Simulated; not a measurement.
# ZnIr2O4: structure and electronic properties, part 2 of 4

The task, for ZnIr2O4: relax cell and atoms, compute bands, density of states and charges and locate the band edges and the effective masses.

DFT PBE, scalar-relativistic, plane waves, PAW.

## (3) Relaxing cell and atoms

File input.yaml:

```yaml
crystal:
  lattice:
    - [0.0, 4.374684, 4.374684]
    - [4.374684, 0.0, 4.374684]
    - [4.374684, 4.374684, 0.0]
  atoms:
    - { symbol: Zn, position: [0.75, 0.75, 0.75] }
    - { symbol: Zn, position: [0.5, 0.5, 0.5] }
    - { symbol: Ir, position: [0.125, 0.125, 0.625] }
    - { symbol: Ir, position: [0.125, 0.625, 0.125] }
    - { symbol: Ir, position: [0.625, 0.125, 0.125] }
    - { symbol: Ir, position: [0.125, 0.125, 0.125] }
    - { symbol: O, position: [0.363562, 0.363562, 0.909314] }
    - { symbol: O, position: [0.363562, 0.909314, 0.363562] }
    - { symbol: O, position: [0.909314, 0.363562, 0.363562] }
    - { symbol: O, position: [0.363562, 0.363562, 0.363562] }
    - { symbol: O, position: [0.886438, 0.886438, 0.340686] }
    - { symbol: O, position: [0.886438, 0.340686, 0.886438] }
    - { symbol: O, position: [0.340686, 0.886438, 0.886438] }
    - { symbol: O, position: [0.886438, 0.886438, 0.886438] }
basis:
  ecutwfc: 420
kpoints:
  mp_grid: { grid: [8, 8, 8] }
hamiltonian:
  xc: pbe
scf:
  occupations: { method: gaussian, width: 0.02 }
output:
  forces: true
  stress: true
  eigenvalues: true
  write_density: true
  write_potential: true
  elf: true
  volumetric_format: npy
relax:
  adjacent_minimum: "off"
  f_tol: 0.005
  max_steps: 80
  cell: { stress_tol: 0.05 }
```

On the command line:

```
$ dft run input.yaml --threads 4 --pin off --max-ram 10240MiB --backend cpu --events-out ev --progress --plain --runs-dir out
```

The log of the run:

```text
Warning: RAYON_NUM_THREADS=4 ignored (pool sized by the plan → 4); use --threads N
Engine: dft, aarch64-unknown-linux-gnu
Pseudopotentials: kind: paw
Pseudopotential: Zn, paw, valence charge 12, recommended cutoff 420 eV (normal), Zn.paw
Pseudopotential: Ir, paw, valence charge 17, recommended cutoff 420 eV (normal), Ir.paw
Pseudopotential: O, paw, valence charge 6, recommended cutoff 420 eV (normal), O.paw
Functional definition: PBE
  parameter kappa = 0.804
  parameter beta = 0.06672455060314922
  exchange = pbe_x(kappa = kappa, mu = beta*pi^2/3)
  correlation = pbe_c(beta = beta)
Crystal: 14 atoms, lattice volume = 167.444 Å³
Basis set: ecut = 420 eV, 3287 PW (Γ), exchange–correlation on 90×90×90 points (8 copies of the dense FFT grid, shifted against one another)
Bands: 84, of which v1, the nominal top of the filled ones, is band 70 counted from 1 (69 counted from 0)
Symmetry: 48 space group operations
Space group: Fd-3m (ITA 227), of the structure as read, at distance tolerance 5.5e-5 Å
k-points: 29 of 512
Non-local potential: Zn, projectors of the file, l = 0: 2, l = 1: 2, l = 2: 3, l = 3: 1
Non-local potential: Ir, projectors of the file, l = 0: 3, l = 1: 2, l = 2: 2, l = 3: 1
Non-local potential: O, projectors of the file, l = 0: 2, l = 1: 2, l = 2: 1
PAW form: soft (Blöchl's): semilocal exchange-correlation on the pseudo side does not see the compensation charge
PAW one-centre angular grid: Zn, 590 points (default); XC on 64 Gauss nodes
PAW one-centre angular grid: Ir, 590 points (default); XC on 64 Gauss nodes
PAW one-centre angular grid: O, 110 points (default); XC on 64 Gauss nodes
Initial density: superposition of atomic densities (neutral atoms: chi_scale 0, normalization atom), corrected by the library's trained network
Initial wavefunctions: pseudopotential atomic-orbital guess
Functional: x = pbe(κ = 0.804, μ = 0.2195149727645171), c = pbe(β = 0.06672455060314922)
SCF iter   1: F=—  HF=-58907.934571 eV  |F-HF|=—  |Δ(HF+E_count)|=         —  Δρ=4.46e-3  dr2=2.67e-2  ethr=1.77e-3  ⟨swp⟩=6.0  Hψ=8240  notcnv=0  defer=58
preconditioner: auto → Resta (q_TF=auto, 2.648 Å⁻¹)  ε∞=9.1  [insulator: Δε(μ)=0.511 eV  Ē_g=10.481 eV  σ=0.020 eV  W_gap=1.00  n_scr=58 (ndim 8)  ℏωp=29.8 eV  f_vac=0.065  D(μ)=0.00/eV (n_scr^D=0)  ε∞_Penn≈9.1]
SCF iter   2: F=—  HF=-58907.934737 eV  |F-HF|=—  |Δ(HF+E_count)|=   1.66e-4  Δρ=2.40e-3  dr2=4.98e-3  ethr=1.91e-5  ⟨swp⟩=2.1  Hψ=4554  notcnv=0  defer=164
SCF iter   3: F=—  HF=-58907.935162 eV  |F-HF|=—  |Δ(HF+E_count)|=   4.25e-4  Δρ=9.27e-4  dr2=1.30e-3  ethr=3.56e-6  ⟨swp⟩=2.0  Hψ=3651  notcnv=0  defer=164
SCF iter   4: F=—  HF=-58907.935270 eV  |F-HF|=—  |Δ(HF+E_count)|=   1.08e-4  Δρ=2.58e-4  dr2=1.61e-4  ethr=9.31e-7  ⟨swp⟩=2.1  Hψ=3572  notcnv=0  defer=164
SCF iter   5: F=—  HF=-58907.935305 eV  |F-HF|=—  |Δ(HF+E_count)|=   3.50e-5  Δρ=1.11e-4  dr2=2.03e-5  ethr=1.15e-7  ⟨swp⟩=2.0  Hψ=3504  notcnv=0  defer=164
SCF iter   6: F=—  HF=-58907.935546 eV  |F-HF|=—  |Δ(HF+E_count)|=   2.41e-4  Δρ=7.03e-5  dr2=4.70e-6  ethr=1.45e-8  ⟨swp⟩=2.0  Hψ=3510  notcnv=0  defer=164
SCF iter   7: F=—  HF=-58907.935544 eV  |F-HF|=—  |Δ(HF+E_count)|=   1.49e-6  Δρ=2.08e-5  dr2=6.21e-7  ethr=3.36e-9  ⟨swp⟩=2.0  Hψ=3489  notcnv=0  defer=164
SCF iter   8: F=-58907.935545 eV  HF=-58907.935545 eV  |F-HF|=6.37e-8  |Δ(HF+E_count)|=   6.96e-7  Δρ=5.09e-6  dr2=4.77e-8  ethr=7.14e-11  ⟨swp⟩=11.5  Hψ=17163  notcnv=0
SCF 1 converged in 8 iterations: F = -58907.935545 eV  dr2 = 4.77e-8
relax step   1: F+E_penalty+E_count = -58907.93554483 eV  Δ(F+E_penalty+E_count) = +0.000e0 eV  max|allowed force component| = 7.094e-2 eV/Å  Δτ_max = 0.0000 Å  P = -1.638 GPa  Ω = 167.444 Å³  (8 SCF iters, dr2 threshold 1.00e-7 eV, accepted)
Crystal: 14 atoms, lattice volume = 166.317 Å³
Initial density: handed on by an earlier stage of this run
Initial wavefunctions: those handed on with the density
iter 1 solved again at ethr=1.02e-6 eV; its pass at ethr=3.10e-3 eV (dr2=1.43e-3 eV) is discarded
SCF iter   1: F=—  HF=-58907.947711 eV  |F-HF|=—  |Δ(HF+E_count)|=         —  Δρ=1.00e-3  dr2=1.05e-3  ethr=1.02e-6  ⟨swp⟩=2.1  Hψ=9955  notcnv=0
preconditioner: auto → Resta (q_TF=auto, 2.651 Å⁻¹)  ε∞=9.0  [insulator: Δε(μ)=0.469 eV  Ē_g=10.564 eV  σ=0.020 eV  W_gap=1.00  n_scr=58 (ndim 8)  ℏωp=29.9 eV  f_vac=0.066  D(μ)=0.00/eV (n_scr^D=0)  ε∞_Penn≈9.0]
SCF iter   2: F=—  HF=-58907.947689 eV  |F-HF|=—  |Δ(HF+E_count)|=   2.21e-5  Δρ=3.79e-4  dr2=2.10e-4  ethr=7.49e-7  ⟨swp⟩=2.0  Hψ=3560  notcnv=0
SCF iter   3: F=—  HF=-58907.947671 eV  |F-HF|=—  |Δ(HF+E_count)|=   1.82e-5  Δρ=2.01e-4  dr2=5.51e-5  ethr=1.50e-7  ⟨swp⟩=2.0  Hψ=2784  notcnv=0
SCF iter   4: F=—  HF=-58907.947676 eV  |F-HF|=—  |Δ(HF+E_count)|=   5.15e-6  Δρ=7.45e-5  dr2=6.95e-6  ethr=3.94e-8  ⟨swp⟩=2.0  Hψ=3395  notcnv=0
SCF iter   5: F=—  HF=-58907.947682 eV  |F-HF|=—  |Δ(HF+E_count)|=   5.98e-6  Δρ=4.07e-5  dr2=2.12e-6  ethr=1.00e-9  ⟨swp⟩=10.4  Hψ=20672  notcnv=0
SCF iter   6: F=-58907.947682 eV  HF=-58907.947681 eV  |F-HF|=1.99e-7  |Δ(HF+E_count)|=   6.04e-7  Δρ=1.67e-5  dr2=3.59e-7  ethr=1.00e-9  ⟨swp⟩=10.0  Hψ=19650  notcnv=0
SCF 2 converged in 6 iterations: F = -58907.947682 eV  dr2 = 3.59e-7
relax step   2: F+E_penalty+E_count = -58907.94768152 eV  Δ(F+E_penalty+E_count) = -1.214e-2 eV  max|allowed force component| = 7.429e-3 eV/Å  Δτ_max = 0.0029 Å  P = -0.013 GPa  Ω = 166.317 Å³  energy of the carried Pulay correction = +4.726e-3 eV  (6 SCF iters, dr2 threshold 1.40e-6 eV, accepted)
Crystal: 14 atoms, lattice volume = 166.314 Å³
iter 1 solved again at ethr=2.96e-9 eV; its pass at ethr=3.10e-3 eV (dr2=4.14e-6 eV) is discarded
SCF iter   1: F=—  HF=-58907.947735 eV  |F-HF|=—  |Δ(HF+E_count)|=         —  Δρ=6.52e-5  dr2=4.14e-6  ethr=2.96e-9  ⟨swp⟩=2.0  Hψ=6879  notcnv=0
preconditioner: auto → Resta (q_TF=auto, 2.651 Å⁻¹)  ε∞=9.0  [insulator: Δε(μ)=0.465 eV  Ē_g=10.563 eV  σ=0.020 eV  W_gap=1.00  n_scr=58 (ndim 8)  ℏωp=29.9 eV  f_vac=0.067  D(μ)=0.00/eV (n_scr^D=0)  ε∞_Penn≈9.0]
SCF iter   2: F=—  HF=-58907.947723 eV  |F-HF|=—  |Δ(HF+E_count)|=   1.21e-5  Δρ=2.71e-5  dr2=6.97e-7  ethr=2.96e-9  ⟨swp⟩=2.1  Hψ=3761  notcnv=0
SCF iter   3: F=—  HF=-58907.947723 eV  |F-HF|=—  |Δ(HF+E_count)|=   3.27e-9  Δρ=1.18e-5  dr2=1.46e-7  ethr=4.98e-10  ⟨swp⟩=2.6  Hψ=4264  notcnv=0
SCF iter   4: F=—  HF=-58907.947723 eV  |F-HF|=—  |Δ(HF+E_count)|=   5.33e-8  Δρ=3.39e-6  dr2=1.65e-8  ethr=1.05e-10  ⟨swp⟩=2.0  Hψ=3715  notcnv=0
SCF iter   5: F=—  HF=-58907.947723 eV  |F-HF|=—  |Δ(HF+E_count)|=   1.93e-8  Δρ=2.57e-6  dr2=6.66e-9  ethr=2.46e-12  ⟨swp⟩=7.0  Hψ=13341  notcnv=0
SCF iter   6: F=-58907.947723 eV  HF=-58907.947723 eV  |F-HF|=6.55e-10  |Δ(HF+E_count)|=   1.60e-9  Δρ=7.06e-7  dr2=7.15e-10  ethr=2.46e-12  ⟨swp⟩=7.0  Hψ=12551  notcnv=0
SCF 3 converged in 6 iterations: F = -58907.947723 eV  dr2 = 7.15e-10
relax step   3: F+E_penalty+E_count = -58907.94772291 eV  Δ(F+E_penalty+E_count) = -4.138e-5 eV  max|allowed force component| = 3.442e-3 eV/Å  Δτ_max = 0.0004 Å  P = +0.020 GPa  Ω = 166.314 Å³  energy of the carried Pulay correction = +4.737e-3 eV  (6 SCF iters, dr2 threshold 3.45e-9 eV, accepted)
Initial wavefunctions: pseudopotential atomic-orbital guess (no wavefunctions were taken with the density)
iter 1 solved again at ethr=1.13e-7 eV; its pass at ethr=3.10e-3 eV (dr2=1.58e-4 eV) is discarded
SCF iter   1: F=—  HF=-58907.942957 eV  |F-HF|=—  |Δ(HF+E_count)|=         —  Δρ=5.83e-5  dr2=8.79e-7  ethr=1.13e-7  ⟨swp⟩=3.4  Hψ=14944  notcnv=0
SCF iter   2: F=—  HF=-58907.943190 eV  |F-HF|=—  |Δ(HF+E_count)|=   2.34e-4  Δρ=3.09e-5  dr2=3.87e-7  ethr=6.28e-10  ⟨swp⟩=2.0  Hψ=4309  notcnv=0
SCF iter   3: F=—  HF=-58907.943191 eV  |F-HF|=—  |Δ(HF+E_count)|=   2.35e-7  Δρ=1.30e-5  dr2=4.13e-8  ethr=2.77e-10  ⟨swp⟩=2.0  Hψ=3175  notcnv=0
SCF iter   4: F=—  HF=-58907.943191 eV  |F-HF|=—  |Δ(HF+E_count)|=   5.53e-8  Δρ=1.95e-6  dr2=4.94e-9  ethr=2.95e-11  ⟨swp⟩=2.0  Hψ=3712  notcnv=0
SCF iter   5: F=—  HF=-58907.943191 eV  |F-HF|=—  |Δ(HF+E_count)|=   1.88e-9  Δρ=5.60e-7  dr2=2.29e-10  ethr=3.53e-12  ⟨swp⟩=2.0  Hψ=3634  notcnv=0
SCF iter   6: F=-58907.943191 eV  HF=-58907.943191 eV  |F-HF|=5.09e-11  |Δ(HF+E_count)|=  2.76e-10  Δρ=2.22e-7  dr2=2.84e-11  ethr=1.00e-12  ⟨swp⟩=6.0  Hψ=11276  notcnv=0
SCF 4 converged in 6 iterations: F = -58907.943191 eV  dr2 = 2.84e-11
relax step   4: F+E_penalty+E_count = -58907.94319060 eV  Δ(F+E_penalty+E_count) = +4.532e-3 eV  max|allowed force component| = 3.606e-3 eV/Å  Δτ_max = 0.0000 Å  P = -0.023 GPa  Ω = 166.314 Å³  stress off target by 2.35e-2 GPa  SCF on the basis re-selected at this cell (its energy is not comparable with the rows above)  (6 SCF iters)
basis re-selected at this cell: Δ(F+E_penalty+E_count) = +4.532e-3 eV, ΔP = -0.044 GPa vs the last step (what re-selecting the basis moved, of the pressure what is left beyond the Pulay correction that the steps carried, after the strain that the cell walked since its last selection, with what the two solves' SCF thresholds leave and, on support functions, any second-order correction that the steps lacked; it is no measure of the basis error at this ecutwfc). This SCF's stress stands 2.35e-2 GPa from its target on what of the cell is left free (relax.cell.stress_tol is 5.00e-2 GPa) and its largest allowed force component is 3.61e-3 eV/Å (relax.f_tol is 5.00e-3 eV/Å): within both
SCF converged after 6 iterations
Free energy (F): -58907.943191 eV
Harris-Foulkes:  -58907.943191 eV  (|F-HF|=5.09e-11)
Internal energy: -58907.943191 eV  (E = F + TS)
E sigma→0 (E₀):  -58907.943191 eV
Fermi energy:    13.216068 eV
--- Per-component energies (eV) ---
  E_band       = -841.147310
  E_kinetic    = 4152.891983
  E_local      = -13056.829430  (includes V_loc(G=0)·N_el)
  E_nonlocal   = 1920.872664
  E_hartree    = 5103.622323
  E_xc         = -1924.107521
  E_vxc        = -2041.142425  (∫ρ·V_xc dr)
  E_paw        = -41824.636507  (= ΣΔE_a)
  E_vpaw       = -2024.202686  (= ΣTr[D̂ρ^β])
  E_aug_tail   = 0.018386  (compensation charges beyond the density's cutoff)
  E_ewald      = -13279.775088
  E_smearing   = -0.000000  (= −TS)
  E_closure    = -0.000000  (closes the sum)
  Σ components = -58907.943191   (vs F -58907.943191, Δ=0.00e0)
--- Forces (eV/Å), atoms counted from 1 ---
  atom   1  Zn    -0.00000000    -0.00000000    -0.00000000
  atom   2  Zn     0.00000000     0.00000000     0.00000000
  atom   3  Ir    -0.00000000     0.00000000     0.00000000
  atom   4  Ir    -0.00000000     0.00000000    -0.00000000
  atom   5  Ir    -0.00000000     0.00000000     0.00000000
  atom   6  Ir    -0.00000000     0.00000000     0.00000000
  atom   7  O      0.00360646     0.00360646    -0.00360646
  atom   8  O      0.00360646    -0.00360646     0.00360646
  atom   9  O     -0.00360646     0.00360646     0.00360646
  atom  10  O     -0.00360646    -0.00360646    -0.00360646
  atom  11  O     -0.00360646    -0.00360646     0.00360646
  atom  12  O     -0.00360646     0.00360646    -0.00360646
  atom  13  O      0.00360646    -0.00360646    -0.00360646
  atom  14  O      0.00360646     0.00360646     0.00360646
  max |Σ_I F_I| component: 5.68e-17 eV/Å
--- Stress (GPa, compression-positive) ---
       -0.023469      -0.000000      -0.000000
       -0.000000      -0.023469      -0.000000
       -0.000000      -0.000000      -0.023469
  P = ⅓ Tr σ = -0.0235 GPa (-0.235 kbar)
--- Band table (eV; the first three rows and the last of 29) ---
  k-point 0: bands = ["-78.9545", "-78.9471", "-78.9471", "-78.9471", "-36.1116", "-35.9664", "-35.9664", "-35.9664", "-35.8701", "-35.8701", "-35.8429", "-35.8429", "-35.8429", "-35.8096", "-35.8096", "-35.8096", "-7.6587", "-6.7156", "-6.7156", "-6.7156", "-6.3646", "-6.2010", "-6.2010", "-6.2010", "3.7534", "4.8911", "4.8911", "4.8911", "5.5895", "5.5895", "5.5895", "5.7032", "5.7032", "5.8073", "5.8073", "5.8335", "5.9409", "5.9409", "5.9409", "6.5361", "6.5361", "6.6658", "6.6658", "6.6658", "7.5923", "7.5923", "8.0204", "8.0204", "8.0204", "8.4232", "8.4232", "8.4232", "8.7758", "8.7758", "8.7758", "9.6692", "9.6692", "9.6692", "10.4286", "10.4286", "11.0824", "11.8059", "11.8059", "11.8059", "12.8302", "12.8302", "12.8302", "12.8760", "12.8760", "12.8760", "13.4476", "15.5983", "15.5983", "15.5983", "15.9183", "15.9183", "16.0889", "16.0889", "16.0889", "16.2473", "18.6392", "18.6392", "18.6392", "19.2207"]
  k-point 1: bands = ["-78.9543", "-78.9473", "-78.9471", "-78.9471", "-36.1067", "-35.9674", "-35.9647", "-35.9647", "-35.8693", "-35.8693", "-35.8468", "-35.8431", "-35.8431", "-35.8118", "-35.8118", "-35.8096", "-7.6207", "-6.7195", "-6.7010", "-6.7010", "-6.3906", "-6.2200", "-6.2170", "-6.2170", "3.8356", "4.9398", "4.9398", "4.9590", "5.5516", "5.5735", "5.5735", "5.6734", "5.6734", "5.8356", "5.8356", "5.8690", "5.9751", "5.9864", "5.9864", "6.5286", "6.5286", "6.6454", "6.6709", "6.6709", "7.4621", "7.4621", "7.9409", "8.1220", "8.1220", "8.2836", "8.3626", "8.3626", "8.7088", "8.7088", "8.8122", "9.3374", "9.6099", "9.6099", "10.5837", "10.5837", "11.2224", "11.8482", "11.8482", "11.8828", "12.7968", "12.7968", "12.8300", "12.8444", "12.8642", "12.8642", "13.6909", "15.3855", "15.5648", "15.5648", "15.8599", "15.8599", "16.0286", "16.0286", "16.0587", "16.5369", "18.5687", "18.6508", "18.6508", "19.2430"]
  k-point 2: bands = ["-78.9537", "-78.9479", "-78.9471", "-78.9471", "-36.0937", "-35.9709", "-35.9605", "-35.9605", "-35.8668", "-35.8668", "-35.8568", "-35.8443", "-35.8443", "-35.8175", "-35.8175", "-35.8096", "-7.5154", "-6.7311", "-6.6609", "-6.6609", "-6.4863", "-6.2604", "-6.2604", "-6.2443", "4.0618", "5.0588", "5.0588", "5.1146", "5.4619", "5.5255", "5.5255", "5.6465", "5.6465", "5.9072", "5.9072", "5.9429", "6.0897", "6.0897", "6.1260", "6.4782", "6.4782", "6.5982", "6.7265", "6.7265", "7.2384", "7.2384", "7.5713", "7.9213", "7.9213", "8.1221", "8.4309", "8.4309", "8.6519", "8.6935", "8.6935", "8.8977", "9.5036", "9.5036", "10.8714", "10.8714", "11.4920", "11.9632", "11.9632", "11.9796", "12.6862", "12.6862", "12.7557", "12.8295", "12.8562", "12.8562", "14.3109", "15.1409", "15.4843", "15.4843", "15.6820", "15.6820", "15.9434", "15.9434", "15.9851", "16.7927", "18.5355", "18.7176", "18.7176", "19.4277"]
  k-point 28: bands = ["-78.9508", "-78.9508", "-78.9471", "-78.9471", "-36.0276", "-36.0276", "-35.9423", "-35.9423", "-35.8716", "-35.8716", "-35.8538", "-35.8538", "-35.8357", "-35.8357", "-35.8245", "-35.8245", "-7.0063", "-7.0063", "-6.6019", "-6.6019", "-6.4664", "-6.4664", "-6.3727", "-6.3727", "4.9149", "4.9149", "5.2469", "5.2469", "5.6058", "5.6058", "5.6373", "5.6373", "5.7778", "5.7778", "5.8689", "5.8689", "6.1347", "6.1347", "6.4731", "6.4731", "6.5831", "6.5831", "7.1538", "7.1538", "7.2098", "7.2098", "7.3430", "7.3430", "7.4091", "7.4091", "8.0551", "8.0551", "8.4132", "8.4132", "8.6840", "8.6840", "8.7532", "8.7532", "11.7286", "11.7286", "11.8347", "11.8347", "12.3801", "12.3801", "12.3983", "12.3983", "12.9100", "12.9100", "12.9646", "12.9646", "14.2327", "14.2327", "15.0195", "15.0195", "15.5760", "15.5760", "15.7574", "15.7574", "17.3000", "17.3000", "18.2967", "18.2967", "20.3353", "20.3353"]
--- Relaxed structure (3 steps of the walk, 3 accepted, 1 SCFs on fresh bases) ---
  F+E_penalty+E_count = -58907.94319060 eV   max|allowed force component| = 3.606e-3 eV/Å   (the final SCF, on the basis selected at the relaxed cell)
  cell:  # Å, volume = 166.3144 Å³
    - [-1.0031513689763194e-34, 4.364823234789419, 4.364823234789419]
    - [4.364823234789419, -6.36921504111948e-36, 4.364823234789419]
    - [4.364823234789419, 4.364823234789419, -8.120749177427347e-35]
  atoms:
    - { symbol: Zn, position: [0.75, 0.75, 0.75] }
    - { symbol: Zn, position: [0.5, 0.5, 0.5] }
    - { symbol: Ir, position: [0.125, 0.125, 0.6250000000000001] }
    - { symbol: Ir, position: [0.125, 0.6250000000000001, 0.12499999999999994] }
    - { symbol: Ir, position: [0.6250000000000001, 0.125, 0.12499999999999994] }
    - { symbol: Ir, position: [0.125, 0.125, 0.125] }
    - { symbol: O, position: [0.36334544487038695, 0.36334544487038695, 0.9099636653888388] }
    - { symbol: O, position: [0.36334544487038695, 0.9099636653888388, 0.3633454448703869] }
    - { symbol: O, position: [0.9099636653888388, 0.36334544487038695, 0.3633454448703869] }
    - { symbol: O, position: [0.36334544487038695, 0.36334544487038695, 0.36334544487038695] }
    - { symbol: O, position: [0.8866545551296129, 0.8866545551296129, 0.3400363346111609] }
    - { symbol: O, position: [0.8866545551296129, 0.3400363346111609, 0.8866545551296129] }
    - { symbol: O, position: [0.3400363346111609, 0.8866545551296129, 0.8866545551296129] }
    - { symbol: O, position: [0.8866545551296129, 0.8866545551296129, 0.8866545551296129] }
```

Run time: 30 s. Hardware: 4 threads of Arm Neoverse V2, shared host; peak memory 0.83 GiB.

Step by step:

| step | E - E(step 1) (eV/cell) | largest force component (eV/Å) | pressure (GPa) | volume (Å³) |
| --- | --- | --- | --- | --- |
| 1 | 0.0000 | 0.0709 | -1.64 | 167.44 |
| 2 | -0.0121 | 0.0074 | -0.01 | 166.32 |
| 3 | -0.0122 | 0.0034 | 0.02 | 166.31 |
| 4 | -0.0076 | 0.0036 | -0.02 | 166.31 |

Step 1 is the start. Step 4 repeats the geometry before it on a plane-wave basis chosen anew for that cell, so its energy need not be comparable with the rows above.

|  | before | after | change |
| --- | --- | --- | --- |
| a (Å) | 6.187 | 6.173 | -0.2 % |
| b (Å) | 6.187 | 6.173 | -0.2 % |
| c (Å) | 6.187 | 6.173 | -0.2 % |
| volume (Å³/atom) | 11.96 | 11.88 | -0.7 % |
| shortest distance (Å) | 2.068 | 2.066 | -0.1 % |
| space group (0.01 Å) | Fd-3m | Fd-3m | same |

The run keeps the 48 symmetry operations of the start, so it could not have lowered the symmetry.

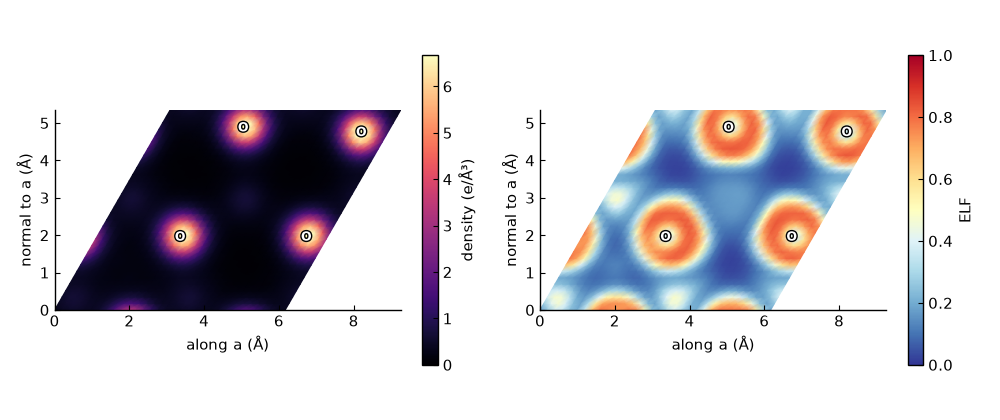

Density (left) and ELF (right) in a lattice plane of the grid's cell (edges 6.17 and 6.17 Å, at 0.340 of the third edge), which holds O. Only atoms in the plane are labelled. Both are smooth fields of the valence electrons: close to the nuclei they are not physical.

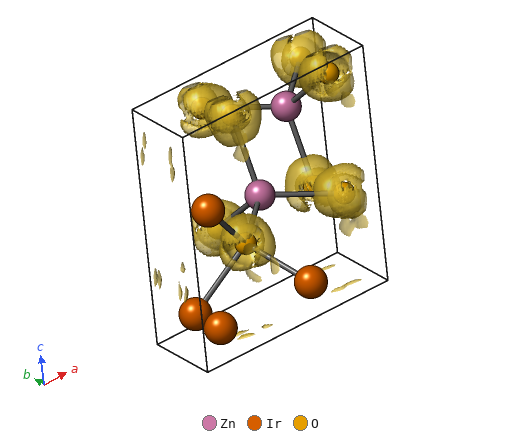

Surface of ELF = 0.79, drawn in one cell.

The highest ELF values outside the cores: 0.85 in the shell around O, 0.6 Å from O; 0.85 on the O–Zn line, 0.7 Å from O; 0.83 beside O, off the lines to its neighbours, 0.6 Å from O.

(Continued in part 3 of 4.)
